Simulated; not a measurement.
Run report: Rb, geometry relaxation

- system: Rb (slab, 7 atoms in the cell)
- method: DFT PBE, scalar-relativistic, plane waves, PAW, no spin polarisation

The structure derives from a Materials Project entry. The input holds or restrains some coordinates. Forces given for the steps count only the free coordinates. It belongs to a series of runs on one base structure; here: Rb vacancy, atoms relaxed.

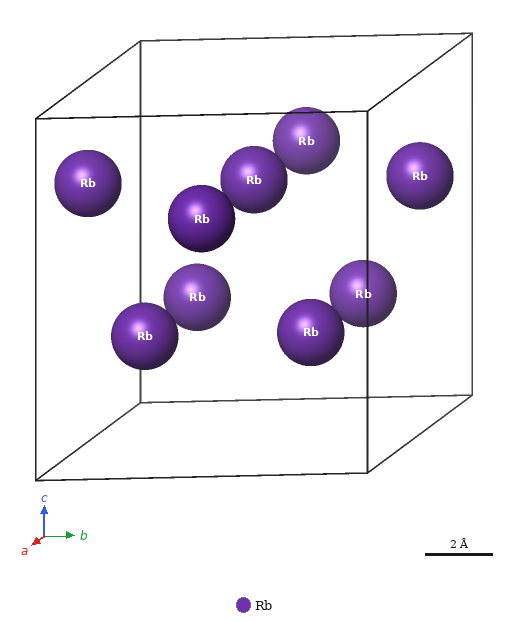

Figure 1. The starting structure (spheres-only view of the cell of the calculation, with the vacuum cut short, seen slightly off an axis). An atom can appear more than once, as a periodic image.

## The input
```yaml
crystal:
  lattice:
    - [9.98314502, 0.0, 0.0]
    - [-4.00705996, 9.14366748, 0.0]
    - [0.0, 0.0, 22.1783107965]
  atoms:
    - { symbol: Rb, position: [0.25, 0.25, 0.4058018702] }
    - { symbol: Rb, position: [0.25, 0.75, 0.4058018702] }
    - { symbol: Rb, position: [0.75, 0.25, 0.4058018702] }
    - { symbol: Rb, position: [0.75, 0.75, 0.4058018702] }
    - { symbol: Rb, position: [0.0, 0.5, 0.5941981298] }
    - { symbol: Rb, position: [0.5, 0.0, 0.5941981298] }
    - { symbol: Rb, position: [0.5, 0.5, 0.5941981298] }
basis:
  ecutwfc: 420.0
  fft_grid_basis: typed
kpoints:
  mp_grid: { grid: [3, 3, 1] }
hamiltonian:
  xc: pbe
scf:
  occupations: { method: gaussian, width: 0.1 }
output:
  forces: true
  eigenvalues: true
efield:
  axis: 3
  dipole_correction: true
  ramp_width: 0.04
relax:
  adjacent_minimum: "off"
  f_tol: 0.04
  max_steps: 40
  constraints: [{ sites: [0, 1, 2, 3] }]
```

Run on 1 thread of Arm Neoverse N1, 16 GiB of memory available, shared host.

Command:
```bash
dft run input.yaml --threads 1 --pin off --max-ram 2211MiB --backend cpu --events-out ev --progress --plain --runs-dir out
```

## Log
```
Engine: dft, aarch64-unknown-linux-gnu
Pseudopotentials: kind: paw
Pseudopotential: Rb, paw, valence charge 9, recommended cutoff 420 eV (normal), Rb.paw
Functional definition: PBE
  parameter kappa = 0.804
  parameter beta = 0.06672455060314922
  exchange = pbe_x(kappa = kappa, mu = beta*pi^2/3)
  correlation = pbe_c(beta = beta)
Crystal: 7 atoms, lattice volume = 2024.493 Å³
Basis set: ecut = 420 eV, 39599 PW (Γ), exchange–correlation on 144×144×300 points (8 copies of the dense FFT grid, shifted against one another)
Bands: 39, of which v1, the nominal top of the filled ones, is band 32 counted from 1 (31 counted from 0)
Symmetry: 4 space group operations
Space group: Cmm2 (ITA 35), of the structure as read, at distance tolerance 1.3e-4 Å
k-points: 4 of 9
Non-local potential: Rb, projectors of the file, l = 0: 3, l = 1: 2, l = 2: 2
PAW form: soft (Blöchl's): semilocal exchange-correlation on the pseudo side does not see the compensation charge
PAW one-centre angular grid: Rb, 110 points (default); XC on 64 Gauss nodes
Initial density: superposition of atomic densities (neutral atoms: chi_scale 0, normalization atom), corrected by the library's trained network
Initial wavefunctions: pseudopotential atomic-orbital guess
Functional: x = pbe(κ = 0.804, μ = 0.2195149727645171), c = pbe(β = 0.06672455060314922)
SCF iter   1: F=—  HF=-22870.483045 eV  |F-HF|=—  |Δ(HF+E_count)|=         —  Δρ=1.27e-3  dr2=1.28e0  ethr=1.77e-3  p=0.345 e·Å  D=3.08e-2 V/Å  ΔV_dip=-0.68 eV  dr2_dipole=6.16e-1  V_vac-E_F(+/−)=1.74/2.42 eV  ⟨swp⟩=19.2  Hψ=1002  notcnv=0
efield: sawtooth ramp at fractional position 0.9800 (placed from the atoms, in the widest stretch of the axis that holds none; the zero of the levels goes with the place), width 0.0400; the density the first Hamiltonian is built on has a dipole p = 0.345 e·Å; the dipole correction subtracts the counter field D = 3.08e-2 V/Å, which shifts the + side's vacuum level by -0.68 eV against the − side's; the planar-averaged density in the ramp window peaks in size at 5.0e-6 e/Å³
preconditioner: auto → LDOS  [metal: Δε(μ)=0.099 eV  Ē_g=1.403 eV  σ=0.100 eV  W_gap=0.49  n_scr=128 (ndim 8)  ℏωp=2.2 eV  f_vac=0.565  D(μ)=7.41/eV (n_scr^D=22)  β→1.0]
SCF iter   2: F=—  HF=-22870.334149 eV  |F-HF|=—  |Δ(HF+E_count)|=   1.49e-1  Δρ=6.16e-4  dr2=6.58e-2  ethr=1.77e-3  p=0.104 e·Å  D=9.30e-3 V/Å  ΔV_dip=-0.21 eV  dr2_dipole=2.24e-2  V_vac-E_F(+/−)=2.08/2.28 eV  ⟨swp⟩=3.5  Hψ=207  notcnv=0  defer=2
SCF iter   3: F=—  HF=-22870.330820 eV  |F-HF|=—  |Δ(HF+E_count)|=   3.33e-3  Δρ=5.03e-4  dr2=1.47e-2  ethr=1.04e-4  p=0.069 e·Å  D=6.18e-3 V/Å  ΔV_dip=-0.14 eV  dr2_dipole=3.54e-3  V_vac-E_F(+/−)=2.13/2.27 eV  ⟨swp⟩=2.0  Hψ=239  notcnv=0  defer=3
SCF iter   4: F=—  HF=-22870.328317 eV  |F-HF|=—  |Δ(HF+E_count)|=   2.50e-3  Δρ=1.02e-4  dr2=1.10e-3  ethr=2.34e-5  p=0.050 e·Å  D=4.47e-3 V/Å  ΔV_dip=-0.10 eV  dr2_dipole=1.14e-4  V_vac-E_F(+/−)=2.17/2.27 eV  ⟨swp⟩=2.0  Hψ=255  notcnv=0  defer=4
SCF iter   5: F=—  HF=-22870.328344 eV  |F-HF|=—  |Δ(HF+E_count)|=   2.77e-5  Δρ=4.82e-5  dr2=1.14e-4  ethr=1.75e-6  p=0.037 e·Å  D=3.29e-3 V/Å  ΔV_dip=-0.07 eV  dr2_dipole=6.88e-9  V_vac-E_F(+/−)=2.19/2.26 eV  ⟨swp⟩=2.5  Hψ=232  notcnv=0  defer=4
SCF iter   6: F=-22870.328346 eV  HF=-22870.328351 eV  |F-HF|=4.13e-6  |Δ(HF+E_count)|=   6.43e-6  Δρ=1.78e-5  dr2=1.51e-5  ethr=6.35e-8  p=0.036 e·Å  D=3.19e-3 V/Å  ΔV_dip=-0.07 eV  dr2_dipole=8.69e-8  V_vac-E_F(+/−)=2.19/2.26 eV  ⟨swp⟩=19.0  Hψ=967  notcnv=0
SCF 1 converged in 6 iterations: F = -22870.328346 eV  dr2 = 1.51e-5
  greatest PAW one-centre occupation: 0.975 electrons in one spin orbital (limit 2), on the Rb atom at site 6 (counted from 0), in its partial waves of l = 0
relax step   1: F+E_penalty+E_count = -22870.32834647 eV  Δ(F+E_penalty+E_count) = +0.000e0 eV  max|allowed force component| = 3.097e-2 eV/Å  Δτ_max = 0.0000 Å  (6 SCF iters, dr2 threshold 4.00e-5 eV, accepted)
Initial density: handed on by an earlier stage of this run
Initial wavefunctions: those handed on with the density
iter 1 solved again at ethr=2.41e-8 eV; its pass at ethr=3.10e-3 eV (dr2=1.52e-5 eV) is discarded
SCF iter   1: F=—  HF=-22870.328348 eV  |F-HF|=—  |Δ(HF+E_count)|=         —  Δρ=1.79e-5  dr2=1.52e-5  ethr=2.41e-8  p=0.036 e·Å  D=3.19e-3 V/Å  ΔV_dip=-0.07 eV  dr2_dipole=8.72e-8  V_vac-E_F(+/−)=2.19/2.26 eV  ⟨swp⟩=1.0  Hψ=408  notcnv=0
efield: sawtooth ramp at fractional position 0.9800 (handed on by an earlier solve), width 0.0400; the density the first Hamiltonian is built on has a dipole p = 0.036 e·Å; the dipole correction subtracts the counter field D = 3.19e-3 V/Å, which shifts the + side's vacuum level by -0.07 eV against the − side's; the planar-averaged density in the ramp window peaks in size at 7.9e-7 e/Å³
preconditioner: auto → LDOS  [metal: Δε(μ)=0.074 eV  Ē_g=1.450 eV  σ=0.100 eV  W_gap=0.36  n_scr=128 (ndim 8)  ℏωp=2.2 eV  f_vac=0.563  D(μ)=9.12/eV (n_scr^D=32)  β→1.0]
SCF iter   2: F=—  HF=-22870.328352 eV  |F-HF|=—  |Δ(HF+E_count)|=   4.04e-6  Δρ=1.34e-5  dr2=6.14e-6  ethr=2.41e-8  p=0.035 e·Å  D=3.16e-3 V/Å  ΔV_dip=-0.07 eV  dr2_dipole=9.05e-8  V_vac-E_F(+/−)=2.19/2.26 eV  ⟨swp⟩=2.0  Hψ=279  notcnv=0
SCF iter   3: F=—  HF=-22870.328351 eV  |F-HF|=—  |Δ(HF+E_count)|=   1.02e-6  Δρ=3.44e-6  dr2=1.24e-6  ethr=9.75e-9  p=0.035 e·Å  D=3.15e-3 V/Å  ΔV_dip=-0.07 eV  dr2_dipole=1.35e-11  V_vac-E_F(+/−)=2.19/2.26 eV  ⟨swp⟩=2.0  Hψ=249  notcnv=0
SCF iter   4: F=—  HF=-22870.328352 eV  |F-HF|=—  |Δ(HF+E_count)|=   4.39e-7  Δρ=1.23e-6  dr2=1.03e-7  ethr=1.97e-9  p=0.035 e·Å  D=3.12e-3 V/Å  ΔV_dip=-0.07 eV  dr2_dipole=6.17e-9  V_vac-E_F(+/−)=2.19/2.26 eV  ⟨swp⟩=2.0  Hψ=228  notcnv=0
SCF iter   5: F=-22870.328352 eV  HF=-22870.328352 eV  |F-HF|=5.24e-9  |Δ(HF+E_count)|=   3.73e-8  Δρ=4.15e-7  dr2=1.31e-8  ethr=1.59e-10  p=0.035 e·Å  D=3.11e-3 V/Å  ΔV_dip=-0.07 eV  dr2_dipole=3.19e-9  V_vac-E_F(+/−)=2.19/2.26 eV  ⟨swp⟩=8.5  Hψ=598  notcnv=0
SCF 2 converged in 5 iterations: F = -22870.328352 eV  dr2 = 1.31e-8
relax step   2: F+E_penalty+E_count = -22870.32835194 eV  Δ(F+E_penalty+E_count) = -5.478e-6 eV  max|allowed force component| = 3.094e-2 eV/Å  Δτ_max = 0.0000 Å  (5 SCF iters, accepted)
```

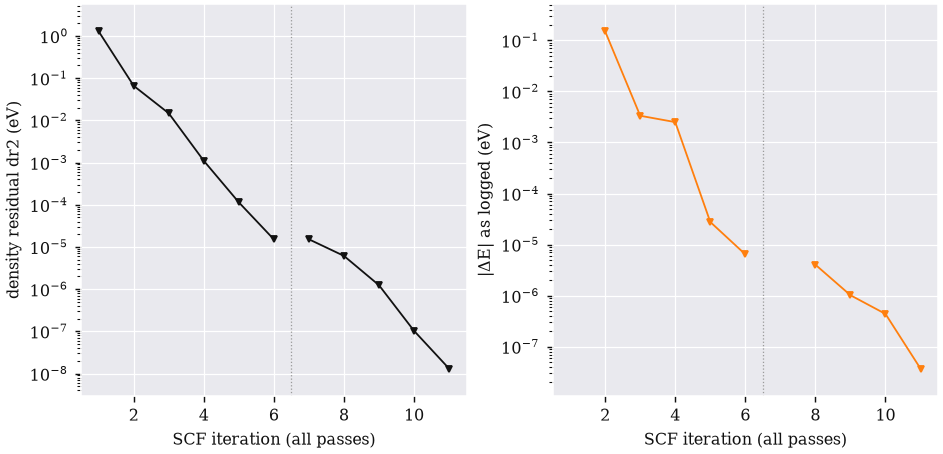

Figure 2. Convergence of the self-consistent field: density residual dr2 and size of the energy change against the SCF iteration. The dotted lines part the SCF passes of the relaxation: geometry steps, rejected trials and re-solves on a re-selected basis. The passes take 6 and 5 iterations.

```
SCF converged after 5 iterations
Free energy (F): -22870.328352 eV
Harris-Foulkes:  -22870.328352 eV  (|F-HF|=5.24e-9)
Internal energy: -22870.282792 eV  (E = F + TS)
E sigma→0 (E₀):  -22870.305572 eV
Entropy (-TS):   -0.045560 eV (-6.509 meV/atom)
Fermi energy:    -0.819659 eV
Dipole field:    D = 0.003087 V/Å  (p = 0.034534 e·Å, saw-weighted, corrected)
Work function:   Φ+ = 2.1923 eV   Φ− = 2.2608 eV
Levels:          The Fermi level and band energies are counted from a zero that moves with the ramp; work functions are not
--- Per-component energies (eV) ---
  E_band       = -1023.456726
  E_kinetic    = 1332.473655
  E_local      = -11785.214188  (includes V_loc(G=0)·N_el)
  E_nonlocal   = 1214.854699
  E_hartree    = 4708.041456
  E_xc         = -902.433159
  E_vxc        = -942.983475  (∫ρ·V_xc dr)
  E_paw        = -18326.082611  (= ΣΔE_a)
  E_vpaw       = -258.729153  (= ΣTr[D̂ρ^β])
  E_aug_tail   = -0.000006  (compensation charges beyond the density's cutoff)
  E_efield     = 0.000053  (sawtooth field / dipole correction)
  E_vefield    = 0.058144  (∫n·V_field dr)
  E_ewald      = 888.077308
  E_smearing   = -0.045560  (= −TS)
  E_closure    = -0.000000  (closes the sum)
  Σ components = -22870.328352   (vs F -22870.328352, Δ=0.00e0)
--- Forces (eV/Å), atoms counted from 1 ---
  atom   1  Rb    -0.00286982    -0.00439095     0.03635304
  atom   2  Rb     0.02175515    -0.01421865    -0.00101154
  atom   3  Rb    -0.02175515     0.01421865    -0.00101154
  atom   4  Rb     0.00286982     0.00439095     0.03635304
  atom   5  Rb     0.00000000     0.00000000    -0.03094311
  atom   6  Rb    -0.00000000     0.00000000    -0.03094311
  atom   7  Rb     0.00000000    -0.00000000    -0.00878814
  max |Σ_I F_I| component: 8.63e-6 eV/Å
--- Band table (eV) ---
  k-point 0: bands = ["-30.0971", "-30.0967", "-30.0139", "-30.0090", "-30.0086", "-29.9887", "-29.9885", "-14.1920", "-14.1885", "-14.1862", "-14.1850", "-14.1677", "-14.1478", "-14.1227", "-14.1108", "-14.1096", "-14.1082", "-14.0976", "-14.0933", "-14.0924", "-14.0834", "-14.0833", "-14.0743", "-14.0577", "-14.0488", "-14.0419", "-14.0375", "-14.0373", "-2.3893", "-1.4946", "-0.5720", "-0.5182", "-0.4911", "-0.3989", "-0.1532", "-0.1176", "0.0013", "0.3156", "0.3212"]
  k-point 1: bands = ["-30.0970", "-30.0968", "-30.0139", "-30.0089", "-30.0087", "-29.9887", "-29.9886", "-14.1898", "-14.1876", "-14.1864", "-14.1857", "-14.1611", "-14.1497", "-14.1210", "-14.1125", "-14.1032", "-14.1030", "-14.0951", "-14.0932", "-14.0872", "-14.0834", "-14.0833", "-14.0763", "-14.0610", "-14.0556", "-14.0503", "-14.0422", "-14.0392", "-2.1559", "-1.4830", "-1.2408", "-0.7234", "-0.6438", "-0.4541", "-0.0103", "0.1007", "0.1927", "0.2646", "0.4218"]
  k-point 2: bands = ["-30.0970", "-30.0968", "-30.0139", "-30.0088", "-30.0087", "-29.9888", "-29.9885", "-14.1896", "-14.1875", "-14.1856", "-14.1856", "-14.1564", "-14.1488", "-14.1204", "-14.1144", "-14.0969", "-14.0962", "-14.0923", "-14.0870", "-14.0844", "-14.0838", "-14.0834", "-14.0809", "-14.0649", "-14.0575", "-14.0562", "-14.0535", "-14.0423", "-1.7791", "-1.6713", "-1.4674", "-0.8875", "-0.7848", "-0.4740", "-0.0277", "0.2098", "0.2507", "0.3112", "0.3931"]
  k-point 3: bands = ["-30.0971", "-30.0967", "-30.0139", "-30.0090", "-30.0086", "-29.9888", "-29.9885", "-14.1916", "-14.1883", "-14.1848", "-14.1843", "-14.1609", "-14.1434", "-14.1213", "-14.1135", "-14.1006", "-14.0957", "-14.0938", "-14.0894", "-14.0853", "-14.0845", "-14.0830", "-14.0710", "-14.0656", "-14.0599", "-14.0550", "-14.0545", "-14.0409", "-2.1074", "-1.3302", "-1.2150", "-0.9398", "-0.8136", "-0.4048", "-0.0637", "-0.0179", "0.1190", "0.3522", "0.3725"]
--- Relaxed structure (2 steps of the walk, 2 accepted, 0 SCFs on fresh bases) ---
  F+E_penalty+E_count = -22870.32835194 eV   max|allowed force component| = 3.094e-2 eV/Å
  atoms:
    - { symbol: Rb, position: [0.25, 0.25, 0.40580187019999997] }
    - { symbol: Rb, position: [0.24999999999999997, 0.75, 0.40580187019999997] }
    - { symbol: Rb, position: [0.75, 0.25, 0.40580187019999997] }
    - { symbol: Rb, position: [0.75, 0.75, 0.40580187019999997] }
    - { symbol: Rb, position: [-2.7755575615628914e-17, 0.49999999999999994, 0.5941981298] }
    - { symbol: Rb, position: [0.5000000000000001, -1.6155871338926322e-27, 0.5941981298] }
    - { symbol: Rb, position: [0.5, 0.5, 0.5941981298] }
```

## Trajectory as extended XYZ (Å, eV, eV/Å), 2 frames, from step=1 to step=2
```
7
Lattice="9.9831 0.0000 0.0000 -4.0071 9.1437 0.0000 0.0000 0.0000 22.1783" Properties=species:S:1:pos:R:3:forces:R:3 step=1 energy=-22870.32835
Rb    1.4940    2.2859    9.0000   -0.0029  -0.0044   0.0363
Rb   -0.5095    6.8578    9.0000    0.0218  -0.0142  -0.0010
Rb    6.4856    2.2859    9.0000   -0.0218   0.0142  -0.0010
Rb    4.4821    6.8578    9.0000    0.0029   0.0044   0.0363
Rb   -2.0035    4.5718   13.1783    0.0000   0.0000  -0.0310
Rb    4.9916    0.0000   13.1783    0.0000   0.0000  -0.0310
Rb    2.9880    4.5718   13.1783    0.0000   0.0000  -0.0086
7
Lattice="9.9831 0.0000 0.0000 -4.0071 9.1437 0.0000 0.0000 0.0000 22.1783" Properties=species:S:1:pos:R:3:forces:R:3 step=2 energy=-22870.32835
Rb    1.4940    2.2859    9.0000   -0.0029  -0.0044   0.0364
Rb   -0.5095    6.8578    9.0000    0.0218  -0.0142  -0.0010
Rb    6.4856    2.2859    9.0000   -0.0218   0.0142  -0.0010
Rb    4.4821    6.8578    9.0000    0.0029   0.0044   0.0364
Rb   -2.0035    4.5718   13.1783    0.0000   0.0000  -0.0309
Rb    4.9916    0.0000   13.1783    0.0000   0.0000  -0.0309
Rb    2.9880    4.5718   13.1783    0.0000   0.0000  -0.0088
```

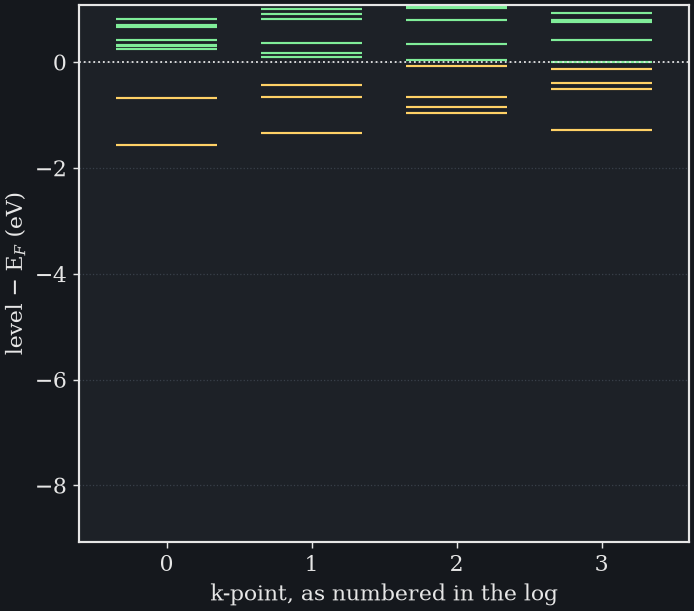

Figure 3. Kohn–Sham levels near the Fermi level (dotted) at the few k-points that the log prints; levels within 0.02 eV of each other stand side by side. The system is metallic on the full mesh.

## Key numbers

| quantity | value |
| --- | --- |
| outcome | converged under the restraints of the input |
| electrons treated | 63 |
| free energy | −22870.3284 eV |
| work function, top face | 2.19 eV |
| work function, bottom face | 2.26 eV |
| Fermi energy | −0.820 eV |
| gap on the k-point mesh | none (metallic) |
| final volume | 2024.49 Å³ |
| work function (upper face) | 2.19 eV |
| largest force (length of the vector) at the end, held atoms and coordinates included | 0.037 eV/Å |
| wall time | 96 s |
| peak memory | 1.3 GiB |
